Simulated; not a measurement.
**LaMgAu: single-point calculation**

The run: single-point calculation of LaMgAu (P-62m, 18 atoms in the cell). Method and program: DFT PBE, scalar-relativistic, plane waves, PAW, no spin polarisation.

The structure derives from an entry of the Crystallography Open Database. It belongs to a series of runs on one base structure; here: all 6 sites taken by La. Figures and captions count atoms from 1; the log counts them from 0 in places.

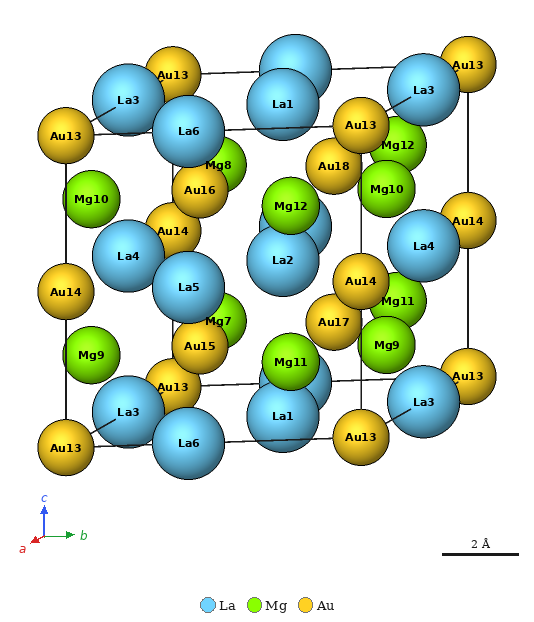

Figure 1. The structure as given in the input (spheres-only view of the cell of the calculation, seen slightly off an axis; atoms are numbered from 1 in the order of the input). An atom can appear more than once, as a periodic image.

## Results in brief

| quantity | value |
| --- | --- |
| outcome | converged |
| space group (tolerance 0.01 Å) | P-62m (189) |
| electrons treated | 240 |
| free energy | −127951.4660 eV |
| Fermi energy | 11.679 eV |
| gap on the k-point mesh | none (metallic) |
| pressure | 0.08 GPa |
| largest force (length of the vector) | 0.020 eV/Å |
| hardware | 8 threads of Intel Xeon (Sapphire Rapids), 64 GiB of memory available, shared host |
| wall time | 6.9 s (CPU time 50 s) |
| peak memory | 2.6 GiB |

Spin–orbit coupling is left out, which matters for Au.

## Input file
```yaml
crystal:
  lattice:
    - [-3.9616366216, -6.8617559037, 0.0]
    - [-3.9616366164, 6.8617559067, 0.0]
    - [0.0, 0.0, -8.4756034716]
  atoms:
    - { symbol: La, position: [0.5847395204, 0.5847395204, 0.0] }
    - { symbol: La, position: [0.5847395204, 0.5847395204, 0.5] }
    - { symbol: La, position: [0.4152604796, 1.0, 0.0] }
    - { symbol: La, position: [0.4152604796, 1.0, 0.5] }
    - { symbol: La, position: [0.0, 0.4152604796, 0.5] }
    - { symbol: La, position: [0.0, 0.4152604796, 1.0] }
    - { symbol: Mg, position: [0.2381187518, 0.2381187518, 0.25] }
    - { symbol: Mg, position: [0.2381187518, 0.2381187518, 0.75] }
    - { symbol: Mg, position: [0.7618812482, 1.0, 0.25] }
    - { symbol: Mg, position: [0.7618812482, 1.0, 0.75] }
    - { symbol: Mg, position: [1.0, 0.7618812482, 0.25] }
    - { symbol: Mg, position: [1.0, 0.7618812482, 0.75] }
    - { symbol: Au, position: [0.0, 0.0, 0.0] }
    - { symbol: Au, position: [0.0, 0.0, 0.5] }
    - { symbol: Au, position: [0.6666666667, 0.3333333333, 0.25] }
    - { symbol: Au, position: [0.6666666667, 0.3333333333, 0.75] }
    - { symbol: Au, position: [0.3333333333, 0.6666666667, 0.25] }
    - { symbol: Au, position: [0.3333333333, 0.6666666667, 0.75] }
basis:
  ecutwfc: 420
kpoints:
  mp_grid: { grid: [3, 3, 4] }
hamiltonian:
  xc: pbe
scf:
  occupations: { method: gaussian, width: 0.05 }
output:
  forces: true
  stress: true
  eigenvalues: true
```

Run as:
```bash
dft run input.yaml --threads 8 --pin off --max-ram 14336MiB --backend cpu --events-out ev --progress --plain --runs-dir out
```

## What the program printed
```
Engine: dft, x86_64-unknown-linux-gnu
Pseudopotentials: kind: paw
Pseudopotential: La, paw, valence charge 11, recommended cutoff 420 eV (normal), La.paw
Pseudopotential: Mg, paw, valence charge 10, recommended cutoff 420 eV (normal), Mg.paw
Pseudopotential: Au, paw, valence charge 19, recommended cutoff 420 eV (normal), Au.paw
Functional definition: PBE
  parameter kappa = 0.804
  parameter beta = 0.06672455060314922
  exchange = pbe_x(kappa = kappa, mu = beta*pi^2/3)
  correlation = pbe_c(beta = beta)
Crystal: 18 atoms, lattice volume = 460.798 Å³
Basis set: ecut = 420 eV, 8963 PW (Γ), exchange–correlation on 108×108×120 points (8 copies of the dense FFT grid, shifted against one another)
Bands: 144, of which v1, the nominal top of the filled ones, is band 120 counted from 1 (119 counted from 0)
Symmetry: 24 space group operations
Space group: P-62m (ITA 189), of the structure as read, at distance tolerance 7.7e-5 Å
k-points: 9 of 36 (time reversal used)
Non-local potential: La, projectors of the file, l = 0: 3, l = 1: 2, l = 2: 2, l = 3: 3
Non-local potential: Mg, projectors of the file, l = 0: 3, l = 1: 2, l = 2: 1
Non-local potential: Au, projectors of the file, l = 0: 3, l = 1: 2, l = 2: 2, l = 3: 1
PAW form: soft (Blöchl's): semilocal exchange-correlation on the pseudo side does not see the compensation charge
PAW one-centre angular grid: La, 590 points (default); XC on 64 Gauss nodes
PAW one-centre angular grid: Mg, 110 points (default); XC on 64 Gauss nodes
PAW one-centre angular grid: Au, 590 points (default); XC on 64 Gauss nodes
Initial density: superposition of atomic densities (neutral atoms: chi_scale 0, normalization atom), corrected by the library's trained network
Initial wavefunctions: pseudopotential atomic-orbital guess
Functional: x = pbe(κ = 0.804, μ = 0.2195149727645171), c = pbe(β = 0.06672455060314922)
SCF iter   1: F=—  HF=-127951.468502 eV  |F-HF|=—  |Δ(HF+E_count)|=         —  Δρ=2.07e-3  dr2=3.26e-2  ethr=1.77e-3  ⟨swp⟩=10.6  Hψ=5909  notcnv=0
preconditioner: auto → Kerker (q_TF=auto, 2.447 Å⁻¹)  [metal: Δε(μ)=0.033 eV  Ē_g=8.523 eV  σ=0.050 eV  W_gap=0.34  n_scr=120 (ndim 8)  ℏωp=19.9 eV  f_vac=0.000  D(μ)=18.99/eV (n_scr^D=144)]
SCF iter   2: F=—  HF=-127951.469374 eV  |F-HF|=—  |Δ(HF+E_count)|=   8.72e-4  Δρ=1.34e-3  dr2=1.69e-2  ethr=1.36e-5  ⟨swp⟩=2.6  Hψ=2614  notcnv=0  defer=13
SCF iter   3: F=—  HF=-127951.465783 eV  |F-HF|=—  |Δ(HF+E_count)|=   3.59e-3  Δρ=2.75e-4  dr2=6.45e-4  ethr=7.05e-6  ⟨swp⟩=2.0  Hψ=1782  notcnv=0  defer=13
SCF iter   4: F=—  HF=-127951.465694 eV  |F-HF|=—  |Δ(HF+E_count)|=   8.90e-5  Δρ=1.26e-4  dr2=1.39e-4  ethr=2.69e-7  ⟨swp⟩=2.0  Hψ=1550  notcnv=0  defer=13
SCF iter   5: F=—  HF=-127951.465716 eV  |F-HF|=—  |Δ(HF+E_count)|=   2.20e-5  Δρ=6.18e-5  dr2=3.96e-5  ethr=5.79e-8  ⟨swp⟩=2.0  Hψ=2093  notcnv=0  defer=13
SCF iter   6: F=—  HF=-127951.466050 eV  |F-HF|=—  |Δ(HF+E_count)|=   3.34e-4  Δρ=1.55e-5  dr2=3.96e-6  ethr=1.65e-8  ⟨swp⟩=2.0  Hψ=1835  notcnv=0  defer=44
SCF iter   7: F=—  HF=-127951.466050 eV  |F-HF|=—  |Δ(HF+E_count)|=   4.53e-7  Δρ=3.78e-6  dr2=2.56e-7  ethr=1.65e-9  ⟨swp⟩=2.0  Hψ=1815  notcnv=0  defer=44
SCF iter   8: F=-127951.466050 eV  HF=-127951.466050 eV  |F-HF|=3.26e-8  |Δ(HF+E_count)|=   3.59e-8  Δρ=1.59e-6  dr2=4.18e-8  ethr=4.17e-11  ⟨swp⟩=15.9  Hψ=6657  notcnv=0
SCF 1 converged in 8 iterations: F = -127951.466050 eV  dr2 = 4.18e-8
  greatest PAW one-centre occupation: 1.000 electrons in one spin orbital (limit 2), on the Au atom at site 13 (counted from 0), in its partial waves of l = 0
```

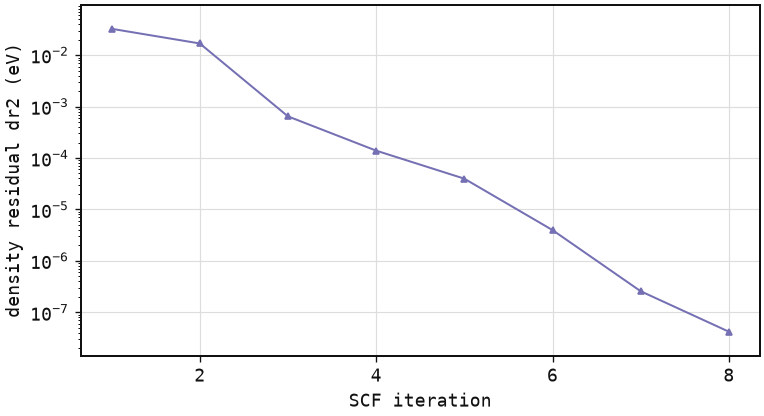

Figure 2. Convergence of the self-consistent field: density residual dr2 against the SCF iteration. The residual falls at every step.

```
SCF converged after 8 iterations
Free energy (F): -127951.466050 eV
Harris-Foulkes:  -127951.466050 eV  (|F-HF|=3.26e-8)
Internal energy: -127951.442707 eV  (E = F + TS)
E sigma→0 (E₀):  -127951.454378 eV
Entropy (-TS):   -0.023343 eV (-1.297 meV/atom)
Fermi energy:    11.679128 eV
--- Per-component energies (eV) ---
  E_band       = -4340.633196
  E_kinetic    = 5226.000474
  E_local      = -27512.981210  (includes V_loc(G=0)·N_el)
  E_nonlocal   = 1571.129623
  E_hartree    = 10924.450709
  E_xc         = -2380.357862
  E_vxc        = -2763.944949  (∫ρ·V_xc dr)
  E_paw        = -92484.260413  (= ΣΔE_a)
  E_vpaw       = -2709.759795  (= ΣTr[D̂ρ^β])
  E_aug_tail   = 0.008433  (compensation charges beyond the density's cutoff)
  E_ewald      = -23295.432461
  E_smearing   = -0.023343  (= −TS)
  E_closure    = -0.000000  (closes the sum)
  Σ components = -127951.466050   (vs F -127951.466050, Δ=0.00e0)
--- Forces (eV/Å), atoms counted from 1 ---
  atom   1  La     0.01027285    -0.00000000     0.00000000
  atom   2  La     0.01027285    -0.00000000     0.00000000
  atom   3  La    -0.00513643    -0.00889655     0.00000000
  atom   4  La    -0.00513643    -0.00889655     0.00000000
  atom   5  La    -0.00513643     0.00889655     0.00000000
  atom   6  La    -0.00513643     0.00889655     0.00000000
  atom   7  Mg    -0.02041525     0.00000000     0.00000000
  atom   8  Mg    -0.02041525     0.00000000     0.00000000
  atom   9  Mg     0.01020762     0.01768012     0.00000000
  atom  10  Mg     0.01020762     0.01768012     0.00000000
  atom  11  Mg     0.01020762    -0.01768012     0.00000000
  atom  12  Mg     0.01020762    -0.01768012     0.00000000
  atom  13  Au     0.00000000     0.00000000     0.00000000
  atom  14  Au    -0.00000000     0.00000000     0.00000000
  atom  15  Au     0.00000000    -0.00000000     0.00000000
  atom  16  Au    -0.00000000    -0.00000000    -0.00000000
  atom  17  Au     0.00000000    -0.00000000    -0.00000000
  atom  18  Au     0.00000000    -0.00000000    -0.00000000
  max |Σ_I F_I| component: 3.99e-17 eV/Å
--- Stress (GPa, compression-positive) ---
        0.184589       0.000000       0.000000
        0.000000       0.184589       0.000000
        0.000000       0.000000      -0.137201
  P = ⅓ Tr σ = 0.0773 GPa (0.773 kbar)
--- Band table (eV; the first three rows and the last of 9) ---
  k-point 0: bands = ["-94.4742", "-94.4742", "-94.4742", "-94.4742", "-94.4300", "-94.4300", "-63.9564", "-63.9564", "-63.9559", "-63.9559", "-63.9559", "-63.9559", "-45.9171", "-45.9170", "-45.9165", "-45.9165", "-45.8586", "-45.8581", "-45.8442", "-45.8442", "-45.8442", "-45.8442", "-45.8441", "-45.8441", "-45.8440", "-45.8440", "-45.8114", "-45.8114", "-45.8114", "-45.8114", "-30.7169", "-30.7169", "-30.7168", "-30.7168", "-30.7138", "-30.7135", "-30.7134", "-30.7130", "-30.7127", "-30.7127", "-30.7123", "-30.7123", "-30.7099", "-30.7096", "-30.7018", "-30.7018", "-30.7018", "-30.7018", "-21.2600", "-21.2418", "-21.2260", "-21.2260", "-21.2122", "-21.2122", "-5.2809", "-5.2099", "-5.1822", "-5.0985", "-5.0985", "-5.0942", "-5.0942", "-5.0695", "-5.0695", "-4.9261", "-4.8900", "-4.8759", "-4.8456", "-4.8456", "-4.8172", "-4.8172", "-4.8009", "-4.8009", "4.9341", "6.2944", "6.4429", "6.4429", "6.5428", "6.7188", "6.7188", "6.7469", "6.7469", "6.7557", "6.7557", "6.8541", "6.8816", "6.9415", "6.9550", "6.9550", "6.9607", "6.9607", "7.0043", "7.0043", "7.0285", "7.0285", "7.1122", "7.1122", "7.1298", "7.1557", "7.1557", "7.1596", "7.1596", "7.1655", "7.1655", "7.2323", "7.3132", "7.4857", "7.8328", "8.3161", "8.8531", "9.6841", "9.6841", "9.8079", "9.8079", "9.9751", "9.9751", "10.0121", "11.6074", "11.6074", "12.0448", "12.1236", "12.1236", "12.1520", "12.1520", "12.2984", "12.3901", "12.9084", "12.9084", "12.9132", "12.9133", "12.9554", "12.9554", "13.0557", "13.0735", "13.1065", "13.1065", "13.1711", "13.1711", "13.2344", "13.2442", "13.2442", "13.2528", "13.2536", "13.2536", "13.3190"]
  k-point 1: bands = ["-94.4742", "-94.4742", "-94.4742", "-94.4742", "-94.4300", "-94.4300", "-63.9564", "-63.9564", "-63.9559", "-63.9559", "-63.9559", "-63.9559", "-45.9170", "-45.9169", "-45.9166", "-45.9165", "-45.8585", "-45.8582", "-45.8442", "-45.8442", "-45.8442", "-45.8442", "-45.8441", "-45.8441", "-45.8440", "-45.8440", "-45.8114", "-45.8114", "-45.8114", "-45.8114", "-30.7169", "-30.7169", "-30.7168", "-30.7168", "-30.7137", "-30.7135", "-30.7134", "-30.7131", "-30.7126", "-30.7126", "-30.7124", "-30.7124", "-30.7099", "-30.7096", "-30.7018", "-30.7018", "-30.7018", "-30.7018", "-21.2574", "-21.2445", "-21.2240", "-21.2240", "-21.2142", "-21.2142", "-5.2667", "-5.1969", "-5.1634", "-5.0905", "-5.0905", "-5.0733", "-5.0733", "-5.0623", "-5.0623", "-4.9313", "-4.9168", "-4.8952", "-4.8838", "-4.8838", "-4.8149", "-4.8149", "-4.8034", "-4.8034", "5.1144", "6.3483", "6.4276", "6.4917", "6.4917", "6.6287", "6.7053", "6.7053", "6.7811", "6.7811", "6.7916", "6.7916", "6.9192", "6.9192", "6.9278", "6.9278", "6.9364", "6.9721", "6.9853", "6.9853", "7.0174", "7.0174", "7.0891", "7.0891", "7.1112", "7.1112", "7.1182", "7.1687", "7.1687", "7.1777", "7.1777", "7.1984", "7.2711", "7.3174", "7.8077", "8.1006", "9.3625", "9.7888", "9.7888", "9.8637", "9.8637", "10.1869", "10.1869", "10.6229", "11.6200", "11.6200", "11.6905", "11.6905", "11.8684", "12.0845", "12.0845", "12.1977", "12.4147", "12.5315", "12.8597", "12.8820", "12.8820", "12.9573", "12.9573", "12.9953", "12.9953", "13.0268", "13.0353", "13.0360", "13.0360", "13.2348", "13.3319", "13.3392", "13.3392", "13.3429", "13.3429", "13.3435"]
  k-point 2: bands = ["-94.4742", "-94.4742", "-94.4742", "-94.4742", "-94.4300", "-94.4300", "-63.9564", "-63.9564", "-63.9559", "-63.9559", "-63.9559", "-63.9559", "-45.9168", "-45.9168", "-45.9167", "-45.9167", "-45.8583", "-45.8583", "-45.8442", "-45.8442", "-45.8442", "-45.8442", "-45.8441", "-45.8441", "-45.8441", "-45.8441", "-45.8114", "-45.8114", "-45.8114", "-45.8114", "-30.7169", "-30.7169", "-30.7169", "-30.7169", "-30.7135", "-30.7135", "-30.7134", "-30.7134", "-30.7125", "-30.7125", "-30.7125", "-30.7125", "-30.7097", "-30.7097", "-30.7018", "-30.7018", "-30.7018", "-30.7018", "-21.2509", "-21.2509", "-21.2191", "-21.2191", "-21.2191", "-21.2191", "-5.2320", "-5.2320", "-5.0817", "-5.0817", "-5.0817", "-5.0817", "-5.0481", "-5.0481", "-4.9744", "-4.9744", "-4.9744", "-4.9744", "-4.9075", "-4.9075", "-4.8093", "-4.8093", "-4.8093", "-4.8093", "5.6225", "5.6225", "6.6123", "6.6123", "6.6123", "6.6123", "6.7377", "6.7377", "6.8497", "6.8497", "6.8497", "6.8497", "6.8568", "6.8568", "6.8731", "6.8731", "6.8731", "6.8731", "6.9720", "6.9720", "6.9720", "6.9720", "7.0740", "7.0740", "7.0818", "7.0818", "7.0818", "7.0818", "7.1751", "7.1751", "7.1751", "7.1751", "7.4257", "7.4257", "7.6611", "7.6611", "9.8966", "9.8966", "9.8966", "9.8966", "10.6391", "10.6391", "10.8381", "10.8381", "10.8381", "10.8381", "11.6620", "11.6620", "11.8315", "11.8315", "11.8315", "11.8315", "12.3938", "12.3938", "12.8200", "12.8200", "12.8200", "12.8200", "12.9291", "12.9291", "13.0405", "13.0405", "13.0405", "13.0405", "13.1404", "13.1404", "13.3519", "13.3519", "13.3519", "13.3519", "13.3609", "13.3609"]
  k-point 8: bands = ["-94.4742", "-94.4742", "-94.4742", "-94.4742", "-94.4300", "-94.4300", "-63.9564", "-63.9564", "-63.9559", "-63.9559", "-63.9559", "-63.9559", "-45.9168", "-45.9168", "-45.9168", "-45.9168", "-45.8583", "-45.8583", "-45.8442", "-45.8442", "-45.8441", "-45.8441", "-45.8441", "-45.8441", "-45.8441", "-45.8441", "-45.8114", "-45.8114", "-45.8114", "-45.8114", "-30.7169", "-30.7169", "-30.7169", "-30.7169", "-30.7134", "-30.7134", "-30.7134", "-30.7134", "-30.7125", "-30.7125", "-30.7125", "-30.7125", "-30.7097", "-30.7097", "-30.7018", "-30.7018", "-30.7018", "-30.7018", "-21.2349", "-21.2349", "-21.2349", "-21.2349", "-21.2195", "-21.2195", "-5.1194", "-5.1194", "-5.1194", "-5.1194", "-5.0376", "-5.0376", "-5.0073", "-5.0073", "-5.0073", "-5.0073", "-4.9753", "-4.9753", "-4.8978", "-4.8978", "-4.8978", "-4.8978", "-4.8714", "-4.8714", "6.0159", "6.0159", "6.5399", "6.5399", "6.5399", "6.5399", "6.7913", "6.7913", "6.7913", "6.7913", "6.8385", "6.8385", "6.8385", "6.8385", "6.8580", "6.8580", "6.8653", "6.8653", "6.9749", "6.9749", "7.0549", "7.0549", "7.0549", "7.0549", "7.1198", "7.1198", "7.1198", "7.1198", "7.1799", "7.1799", "7.2029", "7.2029", "7.4678", "7.4678", "7.4678", "7.4678", "9.6814", "9.6814", "9.6814", "9.6814", "9.7865", "9.7865", "11.3655", "11.3655", "11.3829", "11.3829", "11.3829", "11.3829", "11.7194", "11.7194", "11.9564", "11.9564", "11.9564", "11.9564", "12.7731", "12.7731", "12.7731", "12.7731", "12.9350", "12.9350", "13.2073", "13.2073", "13.2629", "13.2629", "13.2669", "13.2669", "13.2669", "13.2669", "13.2920", "13.2920", "13.2920", "13.2920"]
```
